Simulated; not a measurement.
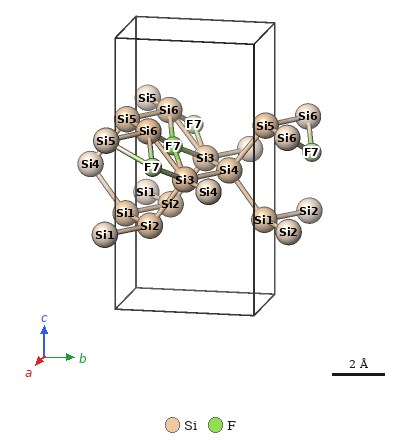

**Figure 1.** The input geometry (ball-and-stick view of the cell of the calculation, with the vacuum cut short, seen slightly off an axis; neighbours outside the cell are drawn fainter; atoms are numbered from 1 in the order of the input). An atom can appear more than once, as a periodic image.

**Geometry relaxation, with input and output: Si$_{6}$F (part 1 of 3)**

- system: Si$_{6}$F (slab, 7 atoms in the cell)
- method: DFT PBE, scalar-relativistic, plane waves, PAW, PAW set soft_1, spin-polarised

The structure derives from an entry of the Crystallography Open Database. The input holds or restrains some coordinates. Forces given for the steps count only the free coordinates. Figures and captions count atoms from 1; the log counts them from 0 in places.

## What the program printed
```
Engine: dft, aarch64-unknown-linux-gnu
Pseudopotentials: kind: paw
Pseudopotential: Si, paw, valence charge 4, recommended cutoff 420 eV (normal), [file]
Pseudopotential: F, paw, valence charge 7, recommended cutoff 420 eV (normal), [file]
Functional definition: PBE
  parameter kappa = 0.804
  parameter beta = 0.06672455060314922
  exchange = pbe_x(kappa = kappa, mu = beta*pi^2/3)
  correlation = pbe_c(beta = beta)
Crystal: 7 atoms, lattice volume = 406.653 Å³
Basis set: ecut = 420 eV, 7971 PW (Γ), exchange–correlation on 54×80×270 points (8 copies of the dense FFT grid, shifted against one another)
Bands: 23, of which v1, the nominal top of the filled ones, is band 16 counted from 1 (15 counted from 0)
Symmetry: 2 space group operations
k-points: 12 of 35 (time reversal used)
Non-local potential: Si, projectors of the file, l = 0: 2, l = 1: 2, l = 2: 1
Non-local potential: F, projectors of the file, l = 0: 2, l = 1: 2, l = 2: 1
PAW form: soft (Blöchl's): semilocal exchange-correlation on the pseudo side does not see the compensation charge
PAW one-centre angular grid: Si, 110 points (default); XC on 64 Gauss nodes
PAW one-centre angular grid: F, 110 points (default); XC on 64 Gauss nodes
Initial density: superposition of atomic densities (neutral atoms: chi_scale 0, normalization atom)
Starting moments: Σ|m| = 1 μB on 1 of 7 sites
Initial wavefunctions: pseudopotential atomic-orbital guess
Functional: x = pbe(κ = 0.804, μ = 0.2195149727645171), c = pbe(β = 0.06672455060314922)
SCF iter   1: F=—  HF=-4618.240543 eV  |F-HF|=—  |Δ(HF+E_count)|=         —  Δρ=2.92e-2 (↑1.47e-2 ↓2.92e-2)  dr2=5.78e0  dr2_m=1.02e0  M=0.045 μB ∫|m|=0.190 μB  β_m=0.30  ethr=3.10e-3  p=0.000 e·Å  D=1.11e-7 V/Å  ΔV_dip=-0.00 eV  dr2_dipole=3.85e-2  V_vac-E_F(+/−)=6.22/6.22 eV  ⟨swp⟩=11.4  Hψ=4444  notcnv=0  defer=8
efield: sawtooth ramp at fractional position 0.7849 (placed from the atoms, in the widest stretch of the axis that holds none; the zero of the levels goes with the place), width 0.0400; the density the first Hamiltonian is built on has a dipole p = 0.000 e·Å; the dipole correction subtracts the counter field D = 1.11e-7 V/Å, which shifts the + side's vacuum level by -0.00 eV against the − side's; the planar-averaged density in the ramp window peaks in size at 9.4e-8 e/Å³
preconditioner: auto → Resta (q_TF=auto, 1.777 Å⁻¹)  ε∞=2.4  [insulator: Δε(μ)=0.082 eV  Ē_g=8.268 eV  σ=0.050 eV  W_gap=0.73  n_scr=38 (ndim 8)  ℏωp=9.9 eV  f_vac=0.570  D(μ)=2.77/eV (n_scr^D=6)  ε∞_Penn≈2.4  vacuum switching on, ρ_ref=5.0e-3 e/Å³]
spin=Collinear: Resta preconditioning applied to the charge; magnetization (m = ρ↑ − ρ↓) channel mixes plain (no charge-response kernel on spin).
SCF iter   2: F=—  HF=-4617.397165 eV  |F-HF|=—  |Δ(HF+E_count)|=   8.43e-1  Δρ=1.49e-2 (↑1.41e-2 ↓1.49e-2)  dr2=1.41e0  dr2_m=5.17e-1  M=0.137 μB ∫|m|=0.226 μB  β_m=0.30  ethr=3.10e-3  p=0.057 e·Å  D=2.52e-2 V/Å  ΔV_dip=-0.48 eV  dr2_dipole=5.72e-2  V_vac-E_F(+/−)=5.17/5.66 eV  ⟨swp⟩=3.0  Hψ=1350  notcnv=0  defer=56  κ⁻¹=1.0e0(r=1)
preconditioner: auto → LDOS  [metal: Δε(μ)=0.017 eV  Ē_g=7.931 eV  σ=0.050 eV  W_gap=0.19  n_scr=38 (ndim 8)  ℏωp=9.9 eV  f_vac=0.572  D(μ)=5.28/eV (n_scr^D=22)]
spin=Collinear: LDOS preconditioning applied to the charge; magnetization (m = ρ↑ − ρ↓) channel mixes plain (no charge-response kernel on spin).
SCF iter   3: F=—  HF=-4617.277064 eV  |F-HF|=—  |Δ(HF+E_count)|=   1.20e-1  Δρ=1.09e-2 (↑1.09e-2 ↓9.61e-3)  dr2=6.47e-1  dr2_m=2.84e-1  M=0.160 μB ∫|m|=0.226 μB  β_m=0.30  ethr=3.10e-3  p=0.066 e·Å  D=2.92e-2 V/Å  ΔV_dip=-0.56 eV  dr2_dipole=6.95e-2  V_vac-E_F(+/−)=4.83/5.40 eV  ⟨swp⟩=1.4  Hψ=582  notcnv=0  defer=55  κ⁻¹=3.5e-2(r=2)
SCF iter   4: F=—  HF=-4617.209851 eV  |F-HF|=—  |Δ(HF+E_count)|=   6.72e-2  Δρ=6.97e-3 (↑6.57e-3 ↓6.97e-3)  dr2=8.23e-2  dr2_m=1.65e-1  M=0.130 μB ∫|m|=0.187 μB  β_m=0.30  ethr=2.09e-3  p=0.059 e·Å  D=2.61e-2 V/Å  ΔV_dip=-0.50 eV  dr2_dipole=6.23e-3  V_vac-E_F(+/−)=4.55/5.05 eV  ⟨swp⟩=3.1  Hψ=954  notcnv=0  defer=54  κ⁻¹=9.2e-4(r=3)
SCF iter   5: F=—  HF=-4617.230468 eV  |F-HF|=—  |Δ(HF+E_count)|=   2.06e-2  Δρ=5.44e-3 (↑5.44e-3 ↓4.65e-3)  dr2=1.77e-2  dr2_m=9.41e-2  M=0.112 μB ∫|m|=0.162 μB  β_m=0.30  ethr=2.65e-4  p=0.059 e·Å  D=2.62e-2 V/Å  ΔV_dip=-0.50 eV  dr2_dipole=4.54e-3  V_vac-E_F(+/−)=4.42/4.93 eV  ⟨swp⟩=3.8  Hψ=1046  notcnv=0  defer=53  κ⁻¹=2.7e-4(r=4)
SCF iter   6: F=—  HF=-4617.242602 eV  |F-HF|=—  |Δ(HF+E_count)|=   1.21e-2  Δρ=3.88e-3 (↑3.83e-3 ↓3.88e-3)  dr2=5.16e-3  dr2_m=5.47e-2  M=0.098 μB ∫|m|=0.142 μB  β_m=0.30  ethr=5.70e-5  p=0.054 e·Å  D=2.41e-2 V/Å  ΔV_dip=-0.46 eV  dr2_dipole=4.99e-4  V_vac-E_F(+/−)=4.41/4.87 eV  ⟨swp⟩=1.5  Hψ=668  notcnv=0  defer=53  κ⁻¹=2.7e-4(r=5)
SCF iter   7: F=—  HF=-4617.249598 eV  |F-HF|=—  |Δ(HF+E_count)|=   7.00e-3  Δρ=2.99e-3 (↑2.99e-3 ↓2.84e-3)  dr2=5.12e-4  dr2_m=3.16e-2  M=0.095 μB ∫|m|=0.132 μB  β_m=0.30  ethr=1.66e-5  p=0.050 e·Å  D=2.22e-2 V/Å  ΔV_dip=-0.43 eV  dr2_dipole=2.24e-5  V_vac-E_F(+/−)=4.37/4.80 eV  ⟨swp⟩=2.3  Hψ=888  notcnv=0  defer=53  κ⁻¹=1.6e-5(r=6)
SCF iter   8: F=—  HF=-4617.253807 eV  |F-HF|=—  |Δ(HF+E_count)|=   4.21e-3  Δρ=2.27e-3 (↑2.18e-3 ↓2.27e-3)  dr2=1.88e-4  dr2_m=1.84e-2  M=0.091 μB ∫|m|=0.123 μB  β_m=0.60  ethr=1.65e-6  p=0.049 e·Å  D=2.17e-2 V/Å  ΔV_dip=-0.42 eV  dr2_dipole=1.59e-6  V_vac-E_F(+/−)=4.39/4.80 eV  ⟨swp⟩=2.1  Hψ=920  notcnv=0  defer=53
Mixer restart at iter 8: flushing history
spin-set hold released at iteration 8 (site moments contracting): the magnetisation degrees of freedom join the quasi-Newton model from the next iteration; the mixer history was flushed
SCF iter   9: F=—  HF=-4617.257121 eV  |F-HF|=—  |Δ(HF+E_count)|=   3.31e-3  Δρ=1.12e-3 (↑1.06e-3 ↓1.12e-3)  dr2=1.13e-4  dr2_m=4.45e-3  M=0.090 μB ∫|m|=0.117 μB  β_m=0.46  ethr=6.07e-7  p=0.048 e·Å  D=2.16e-2 V/Å  ΔV_dip=-0.41 eV  dr2_dipole=3.03e-6  V_vac-E_F(+/−)=4.39/4.80 eV  ⟨swp⟩=2.3  Hψ=978  notcnv=0  defer=53
density mixer auto → msr1: a metal under ldos (density of states about μ 0.93 of a free-electron gas's, 38 screened modes)
SCF iter  10: F=—  HF=-4617.258873 eV  |F-HF|=—  |Δ(HF+E_count)|=   1.75e-3  Δρ=9.32e-5 (↑9.24e-5 ↓9.32e-5)  dr2=3.30e-5  dr2_m=2.98e-5  M=0.089 μB ∫|m|=0.112 μB  β_m=0.73  ethr=3.66e-7  p=0.048 e·Å  D=2.13e-2 V/Å  ΔV_dip=-0.41 eV  dr2_dipole=3.13e-6  V_vac-E_F(+/−)=4.38/4.79 eV  ⟨swp⟩=3.7  Hψ=1255  notcnv=0  defer=53
SCF iter  11: F=—  HF=-4617.259655 eV  |F-HF|=—  |Δ(HF+E_count)|=   7.82e-4  Δρ=5.82e-5 (↑5.24e-5 ↓5.82e-5)  dr2=5.76e-6  dr2_m=1.11e-5  M=0.098 μB ∫|m|=0.120 μB  β_m=0.86  ethr=5.04e-8  p=0.047 e·Å  D=2.09e-2 V/Å  ΔV_dip=-0.40 eV  dr2_dipole=1.41e-6  V_vac-E_F(+/−)=4.38/4.78 eV  ⟨swp⟩=25.4  Hψ=7537  notcnv=0
SCF iter  12: F=—  HF=-4617.259711 eV  |F-HF|=—  |Δ(HF+E_count)|=   5.55e-5  Δρ=7.22e-5 (↑5.83e-5 ↓7.22e-5)  dr2=9.02e-6  dr2_m=1.54e-5  M=0.108 μB ∫|m|=0.133 μB  β_m=0.93  ethr=1.86e-8  p=0.047 e·Å  D=2.08e-2 V/Å  ΔV_dip=-0.40 eV  dr2_dipole=1.14e-6  V_vac-E_F(+/−)=4.38/4.78 eV  ⟨swp⟩=16.2  Hψ=5505  notcnv=0
SCF iter  13: F=-4617.259945 eV  HF=-4617.259883 eV  |F-HF|=6.17e-5  |Δ(HF+E_count)|=   1.72e-4  Δρ=1.17e-4 (↑8.63e-5 ↓1.17e-4)  dr2=3.84e-5  dr2_m=3.70e-5  M=0.136 μB ∫|m|=0.165 μB  β_m=0.97  ethr=1.86e-8  p=0.046 e·Å  D=2.07e-2 V/Å  ΔV_dip=-0.40 eV  dr2_dipole=4.52e-6  V_vac-E_F(+/−)=4.38/4.78 eV  ⟨swp⟩=17.9  Hψ=6526  notcnv=0  recentre
SCF iter  14: F=-4617.260036 eV  HF=-4617.259963 eV  |F-HF|=7.37e-5  |Δ(HF+E_count)|=   7.99e-5  Δρ=1.35e-4 (↑9.78e-5 ↓1.35e-4)  dr2=5.66e-5  dr2_m=4.81e-5  M=0.147 μB ∫|m|=0.176 μB  β_m=0.98  ethr=1.86e-8  p=0.046 e·Å  D=2.06e-2 V/Å  ΔV_dip=-0.40 eV  dr2_dipole=6.92e-6  V_vac-E_F(+/−)=4.38/4.77 eV  ⟨swp⟩=2.5  Hψ=924  notcnv=0
SCF iter  15: F=-4617.260970 eV  HF=-4617.260764 eV  |F-HF|=2.07e-4  |Δ(HF+E_count)|=   8.01e-4  Δρ=2.57e-4 (↑1.80e-4 ↓2.57e-4)  dr2=2.55e-4  dr2_m=1.67e-4  M=0.220 μB ∫|m|=0.256 μB  β_m=0.99  ethr=1.86e-8  p=0.046 e·Å  D=2.05e-2 V/Å  ΔV_dip=-0.39 eV  dr2_dipole=2.88e-5  V_vac-E_F(+/−)=4.38/4.77 eV  ⟨swp⟩=4.2  Hψ=1491  notcnv=0
SCF iter  16: F=-4617.263083 eV  HF=-4617.263295 eV  |F-HF|=2.13e-4  |Δ(HF+E_count)|=   2.53e-3  Δρ=3.93e-4 (↑2.51e-4 ↓3.93e-4)  dr2=1.26e-3  dr2_m=3.17e-4  M=0.328 μB ∫|m|=0.382 μB  β_m=0.94  ethr=1.86e-8  p=0.045 e·Å  D=2.01e-2 V/Å  ΔV_dip=-0.39 eV  dr2_dipole=1.07e-4  V_vac-E_F(+/−)=4.37/4.76 eV  ⟨swp⟩=4.9  Hψ=1588  notcnv=0
SCF iter  17: F=-4617.265404 eV  HF=-4617.266472 eV  |F-HF|=1.07e-3  |Δ(HF+E_count)|=   3.18e-3  Δρ=3.97e-4 (↑3.97e-4 ↓2.95e-4)  dr2=2.43e-3  dr2_m=2.22e-4  M=0.479 μB ∫|m|=0.557 μB  β_m=0.98  ethr=1.86e-8  p=0.044 e·Å  D=1.95e-2 V/Å  ΔV_dip=-0.38 eV  dr2_dipole=2.67e-5  V_vac-E_F(+/−)=4.38/4.75 eV  ⟨swp⟩=6.3  Hψ=1936  notcnv=0  defer=3
SCF iter  18: F=-4617.266268 eV  HF=-4617.268192 eV  |F-HF|=1.92e-3  |Δ(HF+E_count)|=   1.72e-3  Δρ=7.13e-4 (↑7.13e-4 ↓4.35e-4)  dr2=5.61e-3  dr2_m=7.54e-4  M=0.671 μB ∫|m|=0.767 μB  β_m=0.99  ethr=1.86e-8  p=0.043 e·Å  D=1.91e-2 V/Å  ΔV_dip=-0.37 eV  dr2_dipole=3.98e-5  V_vac-E_F(+/−)=4.37/4.74 eV  ⟨swp⟩=6.0  Hψ=1901  notcnv=0  defer=10
SCF iter  19: F=-4617.264579 eV  HF=-4617.264535 eV  |F-HF|=4.38e-5  |Δ(HF+E_count)|=   3.66e-3  Δρ=3.36e-4 (↑2.18e-4 ↓3.36e-4)  dr2=7.81e-4  dr2_m=2.33e-4  M=0.379 μB ∫|m|=0.438 μB  β_m=0.99  ethr=1.86e-8  p=0.045 e·Å  D=2.00e-2 V/Å  ΔV_dip=-0.39 eV  dr2_dipole=4.32e-5  V_vac-E_F(+/−)=4.38/4.76 eV  ⟨swp⟩=6.0  Hψ=2282  notcnv=0  defer=12  recentre
SCF iter  20: F=-4617.268134 eV  HF=-4617.268668 eV  |F-HF|=5.35e-4  |Δ(HF+E_count)|=   4.13e-3  Δρ=4.37e-4 (↑4.37e-4 ↓3.35e-4)  dr2=2.19e-3  dr2_m=3.85e-4  M=0.619 μB ∫|m|=0.728 μB  β_m=0.99  ethr=1.86e-8  p=0.043 e·Å  D=1.91e-2 V/Å  ΔV_dip=-0.37 eV  dr2_dipole=1.28e-5  V_vac-E_F(+/−)=4.38/4.75 eV  ⟨swp⟩=5.9  Hψ=2136  notcnv=0  defer=30
SCF iter  21: F=-4617.271790 eV  HF=-4617.272134 eV  |F-HF|=3.45e-4  |Δ(HF+E_count)|=   3.47e-3  Δρ=3.11e-4 (↑3.11e-4 ↓2.75e-4)  dr2=1.18e-3  dr2_m=2.14e-4  M=0.735 μB ∫|m|=0.888 μB  β_m=0.53  ethr=1.86e-8  p=0.043 e·Å  D=1.89e-2 V/Å  ΔV_dip=-0.36 eV  dr2_dipole=8.40e-5  V_vac-E_F(+/−)=4.38/4.75 eV  ⟨swp⟩=5.5  Hψ=1845  notcnv=0  defer=35
SCF iter  22: F=-4617.272382 eV  HF=-4617.271370 eV  |F-HF|=1.01e-3  |Δ(HF+E_count)|=   7.65e-4  Δρ=4.60e-4 (↑4.28e-4 ↓4.60e-4)  dr2=9.69e-4  dr2_m=6.52e-4  M=0.820 μB ∫|m|=1.076 μB  β_m=0.80  ethr=1.86e-8  p=0.040 e·Å  D=1.80e-2 V/Å  ΔV_dip=-0.35 eV  dr2_dipole=2.47e-5  V_vac-E_F(+/−)=4.42/4.77 eV  ⟨swp⟩=6.0  Hψ=2161  notcnv=0  defer=50
SCF iter  23: F=-4617.273441 eV  HF=-4617.273352 eV  |F-HF|=8.91e-5  |Δ(HF+E_count)|=   1.98e-3  Δρ=1.25e-4 (↑1.25e-4 ↓1.08e-4)  dr2=5.27e-5  dr2_m=4.51e-5  M=0.764 μB ∫|m|=0.958 μB  β_m=0.80  ethr=1.86e-8  p=0.041 e·Å  D=1.84e-2 V/Å  ΔV_dip=-0.35 eV  dr2_dipole=1.61e-6  V_vac-E_F(+/−)=4.39/4.74 eV  ⟨swp⟩=5.8  Hψ=1981  notcnv=0  defer=50
SCF iter  24: F=-4617.273432 eV  HF=-4617.273313 eV  |F-HF|=1.19e-4  |Δ(HF+E_count)|=   3.89e-5  Δρ=1.18e-4 (↑1.18e-4 ↓1.16e-4)  dr2=1.68e-5  dr2_m=4.96e-5  M=0.754 μB ∫|m|=0.955 μB  β_m=0.82  ethr=1.86e-8  p=0.041 e·Å  D=1.83e-2 V/Å  ΔV_dip=-0.35 eV  dr2_dipole=2.16e-6  V_vac-E_F(+/−)=4.39/4.74 eV  ⟨swp⟩=3.0  Hψ=1236  notcnv=0  defer=50
SCF iter  25: F=-4617.273219 eV  HF=-4617.272994 eV  |F-HF|=2.24e-4  |Δ(HF+E_count)|=   3.19e-4  Δρ=2.41e-4 (↑2.16e-4 ↓2.41e-4)  dr2=3.05e-4  dr2_m=1.71e-4  M=0.807 μB ∫|m|=1.072 μB  β_m=0.82  ethr=1.86e-8  p=0.040 e·Å  D=1.77e-2 V/Å  ΔV_dip=-0.34 eV  dr2_dipole=2.23e-5  V_vac-E_F(+/−)=4.41/4.75 eV  ⟨swp⟩=26.0  Hψ=8476  notcnv=0  recentre
SCF iter  26: F=-4617.273684 eV  HF=-4617.273681 eV  |F-HF|=2.32e-6  |Δ(HF+E_count)|=   6.87e-4  Δρ=5.43e-5 (↑4.57e-5 ↓5.43e-5)  dr2=1.97e-5  dr2_m=8.68e-6  M=0.772 μB ∫|m|=0.995 μB  β_m=0.84  ethr=1.86e-8  p=0.041 e·Å  D=1.82e-2 V/Å  ΔV_dip=-0.35 eV  dr2_dipole=5.40e-6  V_vac-E_F(+/−)=4.39/4.74 eV  ⟨swp⟩=4.8  Hψ=1578  notcnv=0
SCF iter  27: F=-4617.273750 eV  HF=-4617.273749 eV  |F-HF|=2.23e-7  |Δ(HF+E_count)|=   6.81e-5  Δρ=1.31e-5 (↑1.03e-5 ↓1.31e-5)  dr2=1.04e-6  dr2_m=4.69e-7  M=0.780 μB ∫|m|=1.015 μB  β_m=0.91  ethr=1.86e-8  p=0.041 e·Å  D=1.80e-2 V/Å  ΔV_dip=-0.35 eV  dr2_dipole=2.81e-7  V_vac-E_F(+/−)=4.39/4.74 eV  ⟨swp⟩=20.1  Hψ=6521  notcnv=0
SCF iter  28: F=-4617.273753 eV  HF=-4617.273753 eV  |F-HF|=8.16e-8  |Δ(HF+E_count)|=   4.02e-6  Δρ=6.39e-6 (↑4.48e-6 ↓6.39e-6)  dr2=2.93e-7  dr2_m=8.69e-8  M=0.781 μB ∫|m|=1.021 μB  β_m=0.95  ethr=3.35e-9  p=0.040 e·Å  D=1.80e-2 V/Å  ΔV_dip=-0.35 eV  dr2_dipole=1.18e-8  V_vac-E_F(+/−)=4.40/4.74 eV  ⟨swp⟩=15.7  Hψ=5318  notcnv=0
SCF iter  29: F=-4617.273754 eV  HF=-4617.273754 eV  |F-HF|=2.98e-8  |Δ(HF+E_count)|=   4.00e-7  Δρ=2.56e-6 (↑2.04e-6 ↓2.56e-6)  dr2=4.94e-8  dr2_m=1.52e-8  M=0.781 μB ∫|m|=1.022 μB  ethr=9.44e-10  p=0.040 e·Å  D=1.80e-2 V/Å  ΔV_dip=-0.35 eV  dr2_dipole=5.63e-11  V_vac-E_F(+/−)=4.40/4.74 eV  ⟨swp⟩=12.3  Hψ=4596  notcnv=0
at 6 of the mixer's solves, the last at iteration 17, it left a direction of its history that read negative out of its fit and stepped the other way along it
SCF 1 converged in 29 iterations: F = -4617.273754 eV  dr2 = 4.94e-8
  greatest PAW one-centre occupation: 0.941 electrons in one spin orbital (limit 2), on the F atom at site 6 (counted from 0), in its partial waves of l = 0
relax step   1: F+E_penalty+E_count = -4617.27375380 eV  Δ(F+E_penalty+E_count) = +0.000e0 eV  max|allowed force component| = 2.279e-1 eV/Å  Δτ_max = 0.0000 Å  (29 SCF iters, dr2 threshold 1.56e-5 eV, accepted)
Initial density: handed on by an earlier stage of this run
Starting moments: Σ|m| = 1 μB on 1 of 7 sites; this step starts from the density that it was given
Initial wavefunctions: those handed on with the density
iter 1 solved again at ethr=2.00e-6 eV; its pass at ethr=3.10e-3 eV (dr2=6.21e-4 eV) is discarded
```

A run of the PBE relaxation behind this (7 atoms in its input) took 4.7 min (wall time) on 2 threads of Arm Neoverse N1, with a peak memory of 0.7 GiB. Command: `dft run input.yaml --threads 2 --pin off --max-ram 6144MiB --backend cpu --events-out ev --progress --plain --runs-dir out`. The host was shared, and the program was a development build.
